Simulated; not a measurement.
# P₃N₅: field-gradient calculation

System: P₃N₅ (16 atoms in the cell).
Method: DFT, PBE, plane-wave PAW, default files, scalar-relativistic, no spin polarisation.

The structure derives from an entry of the Crystallography Open Database. Figures and captions count atoms from 1; the log counts them from 0 in places.

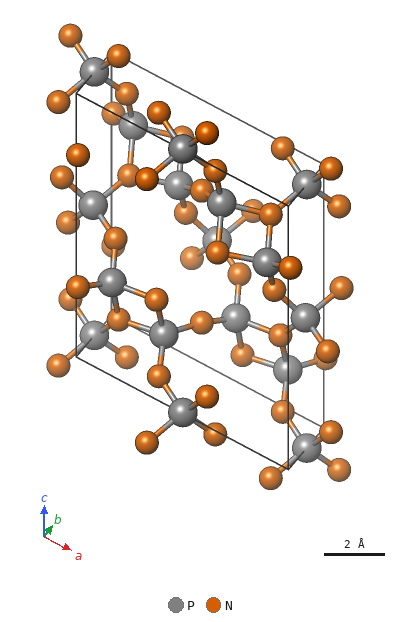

Figure 1. The input geometry (ball-and-stick view of the cell 2 times as large as that of the calculation, set on its symmetry axes, seen slightly off an axis; bonded neighbours outside the cell are drawn too).

Summary

- outcome: converged
- space group (tolerance 0.01 Å): Cc (9)
- electrons treated: 80
- free energy: −8377.5167 eV
- Fermi energy: 7.776 eV
- gap on the k-point mesh: 3.56 eV
- pressure: 8.04 GPa
- field gradient V_zz (10²¹ V/m²): P −4.94, P −4.94, P 4.97, P 4.97, P 3.55, P 3.55, N 7.20, N 7.20 (the first 8 of 16 sites)
- largest force (length of the vector): 4.571 eV/Å
- hardware: 4 threads of Arm Neoverse N1, 54 GiB of memory available, shared host
- wall time: 35 s (CPU time 2.3 min)
- peak memory: 0.75 GiB

Notes

The source structure is a doubtful database entry. The cell is under a pressure of 8.0 GPa at this level, so it is not at its equilibrium volume.

Input
```yaml
crystal:
  lattice:
    - [4.06038, -2.91716, 0.0]
    - [4.06038, 2.91716, 0.0]
    - [-3.98803, 0.0, 8.24634]
  atoms:
    - { symbol: P, position: [0.4818, 0.5182, 0.0] }
    - { symbol: P, position: [0.5182, 0.4818, 0.5] }
    - { symbol: P, position: [0.664, 0.064, 0.691] }
    - { symbol: P, position: [0.064, 0.664, 0.191] }
    - { symbol: P, position: [0.3426, 0.9274, 0.804] }
    - { symbol: P, position: [0.9274, 0.3426, 0.304] }
    - { symbol: "N", position: [0.994, 0.988, 0.731] }
    - { symbol: "N", position: [0.988, 0.994, 0.231] }
    - { symbol: "N", position: [0.53, 0.212, 0.55] }
    - { symbol: "N", position: [0.212, 0.53, 0.05] }
    - { symbol: "N", position: [0.511, 0.749, 0.934] }
    - { symbol: "N", position: [0.749, 0.511, 0.434] }
    - { symbol: "N", position: [0.507, 0.209, 0.853] }
    - { symbol: "N", position: [0.209, 0.507, 0.353] }
    - { symbol: "N", position: [0.509, 0.779, 0.652] }
    - { symbol: "N", position: [0.779, 0.509, 0.152] }
kpoints:
  mp_grid: { grid: [6, 6, 4] }
scf:
  occupations: { method: fermi_dirac, width: 0.01 }
hamiltonian:
  xc: pbe
  pseudopotentials: { kind: paw }
output:
  forces: true
  stress: true
  populations: true
  efg:
    quadrupole_moments_barn: { "N": 0.02044 }
    contact_densities: true
```

Run as:
```bash
dft run input.yaml --threads 4 --pin off --max-ram 8192MiB --backend cpu --events-out ev --progress --plain --runs-dir out
```

What the program printed
```
Engine: dft, aarch64-unknown-linux-gnu
Pseudopotentials: kind: paw
Pseudopotential: P, paw, valence charge 5, recommended cutoff 420 eV (normal), P.paw
Pseudopotential: N, paw, valence charge 5, recommended cutoff 420 eV (normal), N.paw
Functional definition: PBE
  parameter kappa = 0.804
  parameter beta = 0.06672455060314922
  exchange = pbe_x(kappa = kappa, mu = beta*pi^2/3)
  correlation = pbe_c(beta = beta)
Crystal: 16 atoms, lattice volume = 195.352 Å³
Basis set: ecut = 420 eV, 3819 PW (Γ), exchange–correlation on 72×72×128 points (8 copies of the dense FFT grid, shifted against one another)
Bands: 56, of which v1, the nominal top of the filled ones, is band 40 counted from 1 (39 counted from 0)
Symmetry: 2 space group operations
Space group: Cc (ITA 9), of the structure as read, at distance tolerance 5.8e-5 Å
k-points: 47 of 144 (time reversal used)
Non-local potential: P, projectors of the file, l = 0: 2, l = 1: 2, l = 2: 2
Non-local potential: N, projectors of the file, l = 0: 2, l = 1: 2, l = 2: 1
PAW form: soft (Blöchl's): semilocal exchange-correlation on the pseudo side does not see the compensation charge
PAW one-centre angular grid: P, 110 points (default); XC on 64 Gauss nodes
PAW one-centre angular grid: N, 110 points (default); XC on 64 Gauss nodes
Initial density: superposition of atomic densities (neutral atoms: chi_scale 0, normalization atom), corrected by the library's trained network
Initial wavefunctions: pseudopotential atomic-orbital guess
Functional: x = pbe(κ = 0.804, μ = 0.2195149727645171), c = pbe(β = 0.06672455060314922)
SCF iter   1: F=—  HF=-8377.515180 eV  |F-HF|=—  |Δ(HF+E_count)|=         —  Δρ=4.59e-3  dr2=2.03e-2  ethr=1.77e-3  ⟨swp⟩=9.6  Hψ=16675  notcnv=0  defer=188
preconditioner: auto → Resta (q_TF=auto, 2.351 Å⁻¹)  ε∞=3.6  [insulator: Δε(μ)=3.576 eV  Ē_g=14.847 eV  σ=0.010 eV  W_gap=1.00  n_scr=46 (ndim 8)  ℏωp=23.8 eV  f_vac=0.116  D(μ)=0.00/eV (n_scr^D=0)  ε∞_Penn≈3.6]
SCF iter   2: F=—  HF=-8377.514702 eV  |F-HF|=—  |Δ(HF+E_count)|=   4.78e-4  Δρ=2.29e-3  dr2=4.13e-3  ethr=2.53e-5  ⟨swp⟩=4.1  Hψ=5410  notcnv=0  defer=484
SCF iter   3: F=—  HF=-8377.516447 eV  |F-HF|=—  |Δ(HF+E_count)|=   1.74e-3  Δρ=6.79e-4  dr2=7.10e-4  ethr=5.17e-6  ⟨swp⟩=3.3  Hψ=4217  notcnv=0  defer=484
SCF iter   4: F=—  HF=-8377.516524 eV  |F-HF|=—  |Δ(HF+E_count)|=   7.69e-5  Δρ=1.46e-4  dr2=3.42e-5  ethr=8.87e-7  ⟨swp⟩=2.6  Hψ=4528  notcnv=0  defer=484
SCF iter   5: F=—  HF=-8377.516661 eV  |F-HF|=—  |Δ(HF+E_count)|=   1.38e-4  Δρ=4.09e-5  dr2=3.59e-6  ethr=4.27e-8  ⟨swp⟩=2.4  Hψ=4173  notcnv=0  defer=484
SCF iter   6: F=—  HF=-8377.516666 eV  |F-HF|=—  |Δ(HF+E_count)|=   4.79e-6  Δρ=2.33e-5  dr2=1.08e-6  ethr=4.48e-9  ⟨swp⟩=2.0  Hψ=3884  notcnv=0  defer=484
SCF iter   7: F=—  HF=-8377.516666 eV  |F-HF|=—  |Δ(HF+E_count)|=   2.29e-7  Δρ=7.20e-6  dr2=1.07e-7  ethr=1.35e-9  ⟨swp⟩=2.1  Hψ=3877  notcnv=0  defer=484
SCF iter   8: F=-8377.516666 eV  HF=-8377.516666 eV  |F-HF|=2.18e-9  |Δ(HF+E_count)|=   8.61e-8  Δρ=2.56e-6  dr2=1.67e-8  ethr=1.25e-10  ⟨swp⟩=18.1  Hψ=16352  notcnv=0
SCF 1 converged in 8 iterations: F = -8377.516666 eV  dr2 = 1.67e-8
  greatest PAW one-centre occupation: 0.803 electrons in one spin orbital (limit 2), on the N atom at site 11 (counted from 0), in its partial waves of l = 0
```

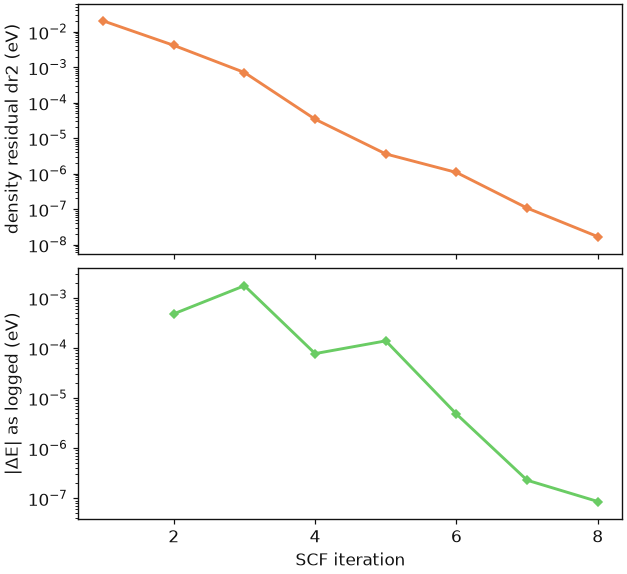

Figure 2. Convergence of the self-consistent field: density residual dr2 and size of the energy change against the SCF iteration. The residual falls at every step.

```
SCF converged after 8 iterations
Free energy (F): -8377.516666 eV
Harris-Foulkes:  -8377.516666 eV  (|F-HF|=2.18e-9)
Internal energy: -8377.516666 eV  (E = F + TS)
E sigma→0 (E₀):  -8377.516666 eV
Fermi energy:    7.776087 eV
--- Per-component energies (eV) ---
  E_band       = -185.545235
  E_kinetic    = 1828.597936
  E_local      = -3855.060541  (includes V_loc(G=0)·N_el)
  E_nonlocal   = 644.195193
  E_hartree    = 1296.829172
  E_xc         = -987.826322
  E_vxc        = -1151.891578  (∫ρ·V_xc dr)
  E_paw        = -4695.863571  (= ΣΔE_a)
  E_vpaw       = -245.044896  (= ΣTr[D̂ρ^β])
  E_aug_tail   = 0.001065  (compensation charges beyond the density's cutoff)
  E_ewald      = -2608.389598
  E_smearing   = -0.000000  (= −TS)
  E_closure    = 0.000000  (closes the sum)
  Σ components = -8377.516666   (vs F -8377.516666, Δ=0.00e0)
--- Forces (eV/Å), atoms counted from 1 ---
  atom   1  P     -0.38474961    -0.01268269    -0.29841705
  atom   2  P     -0.38474961     0.01268269    -0.29841705
  atom   3  P     -1.12145736     0.91925706     0.11647168
  atom   4  P     -1.12145736    -0.91925706     0.11647168
  atom   5  P     -1.15795672     0.42147957    -0.20130499
  atom   6  P     -1.15795672    -0.42147957    -0.20130499
  atom   7  N      2.34478738    -3.37443142     2.00276677
  atom   8  N      2.34478738     3.37443142     2.00276677
  atom   9  N     -0.89944679     0.83954261    -0.33089959
  atom  10  N     -0.89944679    -0.83954261    -0.33089959
  atom  11  N      1.13366808     1.54980830    -0.51740012
  atom  12  N      1.13366808    -1.54980830    -0.51740012
  atom  13  N     -0.43813577    -0.48015197    -1.08452326
  atom  14  N     -0.43813577     0.48015197    -1.08452326
  atom  15  N      0.52329929     0.80820292     0.31329884
  atom  16  N      0.52329929    -0.80820292     0.31329884
  max |Σ_I F_I| component: 1.70e-5 eV/Å
--- Stress (GPa, compression-positive) ---
        9.403295      -0.000000      -1.050115
       -0.000000       8.018028       0.000000
       -1.050126       0.000000       6.699508
  P = ⅓ Tr σ = 8.0403 GPa (80.403 kbar)
--- PAW observables at the nuclei: V_zz in 10²¹ V/m², potentials from the cell's mean, atoms counted from 1 ---
  atom   1  P  V_zz =    -4.943440   η = 0.5470   by run symmetry: allowed
            electrostatic potential = -1489.767929 V   contact ρ = 16007.414741 e/Å³
  atom   2  P  V_zz =    -4.943440   η = 0.5470   by run symmetry: allowed
            electrostatic potential = -1489.767929 V   contact ρ = 16007.414741 e/Å³
  atom   3  P  V_zz =    +4.974397   η = 0.8160   by run symmetry: allowed
            electrostatic potential = -1489.491986 V   contact ρ = 16008.088358 e/Å³
  atom   4  P  V_zz =    +4.974397   η = 0.8160   by run symmetry: allowed
            electrostatic potential = -1489.491986 V   contact ρ = 16008.088358 e/Å³
  atom   5  P  V_zz =    +3.553494   η = 0.9744   by run symmetry: allowed
            electrostatic potential = -1489.106105 V   contact ρ = 16008.313918 e/Å³
  atom   6  P  V_zz =    +3.553494   η = 0.9744   by run symmetry: allowed
            electrostatic potential = -1489.106105 V   contact ρ = 16008.313918 e/Å³
  atom   7  N  V_zz =    +7.196578   η = 0.4014   by run symmetry: allowed   C_q = +3.5568 MHz
            electrostatic potential = -513.444888 V   contact ρ = 1411.150530 e/Å³
  atom   8  N  V_zz =    +7.196578   η = 0.4014   by run symmetry: allowed   C_q = +3.5568 MHz
            electrostatic potential = -513.444888 V   contact ρ = 1411.150530 e/Å³
  atom   9  N  V_zz =    +6.208380   η = 0.3401   by run symmetry: allowed   C_q = +3.0684 MHz
            electrostatic potential = -513.668128 V   contact ρ = 1412.062273 e/Å³
  atom  10  N  V_zz =    +6.208380   η = 0.3401   by run symmetry: allowed   C_q = +3.0684 MHz
            electrostatic potential = -513.668128 V   contact ρ = 1412.062273 e/Å³
  atom  11  N  V_zz =    +6.049108   η = 0.1696   by run symmetry: allowed   C_q = +2.9897 MHz
            electrostatic potential = -513.741719 V   contact ρ = 1412.496653 e/Å³
  atom  12  N  V_zz =    +6.049108   η = 0.1696   by run symmetry: allowed   C_q = +2.9897 MHz
            electrostatic potential = -513.741719 V   contact ρ = 1412.496653 e/Å³
  atom  13  N  V_zz =    -8.032778   η = 0.1143   by run symmetry: allowed   C_q = -3.9701 MHz
            electrostatic potential = -512.167959 V   contact ρ = 1412.296974 e/Å³
  atom  14  N  V_zz =    -8.032778   η = 0.1143   by run symmetry: allowed   C_q = -3.9701 MHz
            electrostatic potential = -512.167959 V   contact ρ = 1412.296974 e/Å³
  atom  15  N  V_zz =    -7.704867   η = 0.0670   by run symmetry: allowed   C_q = -3.8080 MHz
            electrostatic potential = -512.295358 V   contact ρ = 1412.004638 e/Å³
  atom  16  N  V_zz =    -7.704867   η = 0.0670   by run symmetry: allowed   C_q = -3.8080 MHz
            electrostatic potential = -512.295358 V   contact ρ = 1412.004638 e/Å³
--- Band table (eV; the first three rows and the last of 47) ---
  k-point 0: bands = ["-14.6566", "-13.8760", "-12.8845", "-10.6470", "-10.5413", "-10.3373", "-10.0332", "-10.0138", "-9.9288", "-9.4531", "-6.8859", "-6.5712", "-6.5505", "-4.0133", "-3.6546", "-3.0290", "-2.3804", "-1.9221", "-1.3830", "-1.3415", "-0.5533", "-0.4880", "-0.3626", "0.1905", "1.9578", "2.3932", "2.5363", "2.6270", "2.6532", "3.1110", "3.2815", "3.3845", "3.4185", "3.9075", "4.1303", "4.6633", "4.8684", "5.1386", "5.5840", "5.9983", "10.2670", "10.3440", "11.0004", "11.2638", "11.5229", "11.6844", "12.0511", "12.3905", "12.5911", "12.5976", "12.7505", "13.5366", "13.8116", "13.9678", "14.2915", "14.5869"]
  k-point 1: bands = ["-14.5855", "-14.0794", "-12.5663", "-11.2147", "-10.4172", "-10.3493", "-10.0140", "-9.9520", "-9.7028", "-9.4189", "-7.1145", "-6.7603", "-6.0578", "-4.5223", "-3.2668", "-2.8731", "-2.5063", "-2.0623", "-1.3215", "-1.2586", "-0.6665", "-0.5870", "-0.1814", "0.1445", "2.0487", "2.3614", "2.4771", "2.5562", "2.7814", "3.0706", "3.2946", "3.3312", "3.5613", "3.9674", "4.0337", "4.5455", "4.9342", "5.2150", "5.5314", "5.9068", "10.2423", "10.3243", "10.9570", "11.2906", "11.7791", "11.7949", "11.9888", "12.4584", "12.5967", "12.7060", "12.8053", "13.4022", "13.5612", "13.8396", "14.0254", "14.5371"]
  k-point 2: bands = ["-14.3801", "-14.3801", "-11.9321", "-11.9321", "-10.3786", "-10.3786", "-9.9897", "-9.9897", "-9.4328", "-9.4328", "-7.0757", "-7.0757", "-5.2987", "-5.2987", "-2.7882", "-2.7882", "-2.5140", "-2.5140", "-1.1834", "-1.1834", "-0.7156", "-0.7156", "0.0125", "0.0125", "2.2313", "2.2313", "2.4922", "2.4922", "2.9484", "2.9484", "3.2589", "3.2589", "3.8336", "3.8336", "4.2375", "4.2375", "5.1072", "5.1072", "5.6819", "5.6819", "10.2431", "10.2431", "11.1713", "11.1713", "11.9205", "11.9205", "12.1747", "12.1747", "12.7470", "12.7470", "12.9350", "12.9350", "13.8908", "13.8908", "14.0271", "14.0271"]
  k-point 46: bands = ["-13.7514", "-13.7514", "-12.4302", "-12.4302", "-11.5908", "-11.5908", "-9.8342", "-9.8342", "-9.5343", "-9.5343", "-5.5594", "-5.5594", "-4.5971", "-4.5971", "-3.1740", "-3.1740", "-2.1306", "-2.1306", "-1.3611", "-1.3611", "-0.8856", "-0.8856", "-0.0724", "-0.0724", "1.6531", "1.6531", "2.1247", "2.1247", "2.8930", "2.8930", "3.3115", "3.3115", "3.6787", "3.6787", "4.2362", "4.2362", "4.8962", "4.8962", "5.2297", "5.2297", "10.2137", "10.2137", "10.8442", "10.8442", "11.6810", "11.6810", "12.7521", "12.7521", "13.1082", "13.1082", "13.8938", "13.8938", "14.1578", "14.1578", "14.6496", "14.6496"]
--- Löwdin populations: 16 sites ---
  site symbol       q [e]
     0      P      3.0725
     1      P      3.0725
     2      P      3.1065
     3      P      3.1065
     4      P      3.1417
     5      P      3.1417
     6      N      5.9834
     7      N      5.9834
     8      N      6.0003
     9      N      6.0003
    10      N      5.9992
    11      N      5.9992
    12      N      5.9013
    13      N      5.9013
    14      N      5.9113
    15      N      5.9113
  spilling = 0.022094 (of n_electrons = 80.000000)
```

File populations.tsv
```
# site	symbol	l	j	q
# orbitals = lowdin
# n_electrons = 80.000000
# spilling = 0.022094
0	P	0_3S	-	0.815749
0	P	1_3P	-	2.256772
1	P	0_3S	-	0.815749
1	P	1_3P	-	2.256772
2	P	0_3S	-	0.836524
2	P	1_3P	-	2.269994
3	P	0_3S	-	0.836524
3	P	1_3P	-	2.269994
4	P	0_3S	-	0.862988
4	P	1_3P	-	2.278724
5	P	0_3S	-	0.862988
5	P	1_3P	-	2.278724
6	N	0_2S	-	1.344310
6	N	1_2P	-	4.639107
7	N	0_2S	-	1.344310
7	N	1_2P	-	4.639107
8	N	0_2S	-	1.383523
8	N	1_2P	-	4.616735
9	N	0_2S	-	1.383523
9	N	1_2P	-	4.616735
10	N	0_2S	-	1.399950
10	N	1_2P	-	4.599280
11	N	0_2S	-	1.399950
11	N	1_2P	-	4.599280
12	N	0_2S	-	1.419214
12	N	1_2P	-	4.482063
13	N	0_2S	-	1.419214
13	N	1_2P	-	4.482063
14	N	0_2S	-	1.402611
14	N	1_2P	-	4.508695
15	N	0_2S	-	1.402611
15	N	1_2P	-	4.508695
```

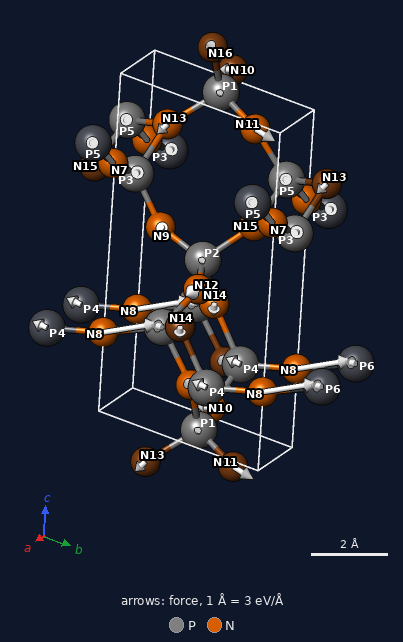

Figure 3. Forces on the atoms as white arrows (ball-and-stick view of the cell of the calculation, seen slightly off an axis; neighbours outside the cell are drawn fainter; atoms are numbered from 1 in the order of the input). The largest act on N7, N8 (4.57 eV/Å); N11, N12 (1.99 eV/Å); P3, P4 (1.45 eV/Å). The geometry is not a stationary point of this energy.
